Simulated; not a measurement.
# ZnS: the dielectric function

ZnS in the cubic space group F4̄3m, a = 5.404 Å. The run used LDA, for independent particles, on a mesh of 8 × 8 × 8 k-points, with Gaussian lines of 0.17 eV full width.

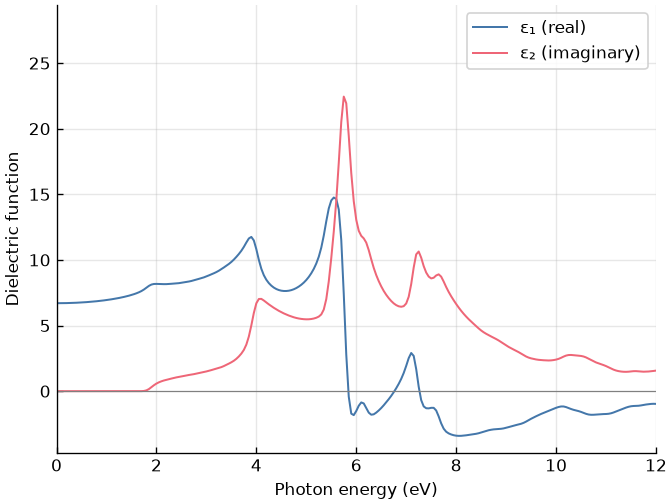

The curve of ε₁ starts from ε∞ = 6.70, which gives a refractive index of 2.59 for light well below the gap. ε₂ is largest at 5.8 eV, where it reaches 22.4, with further clear peaks at 4.1 and 7.2 eV. ε₁ first turns negative at 5.8 eV. The smallest vertical gap on the mesh is 1.86 eV.

Weak waves in the curves can still stem from the k-mesh. Excitons are missing, so measured absorption is stronger near its onset. Local fields are left out too. LDA as a rule gives too small a gap, so direct absorption probably starts at a higher energy in the real crystal.

Values given without a source come from calculations.

Measured cost: 4.1 s on 4 threads of Arm Neoverse V2, shared host (SCF and optical response, LDA, ZnS, 2 atoms, k-mesh 7×7×7, cutoff 420 eV, dense mesh 8×8×8).
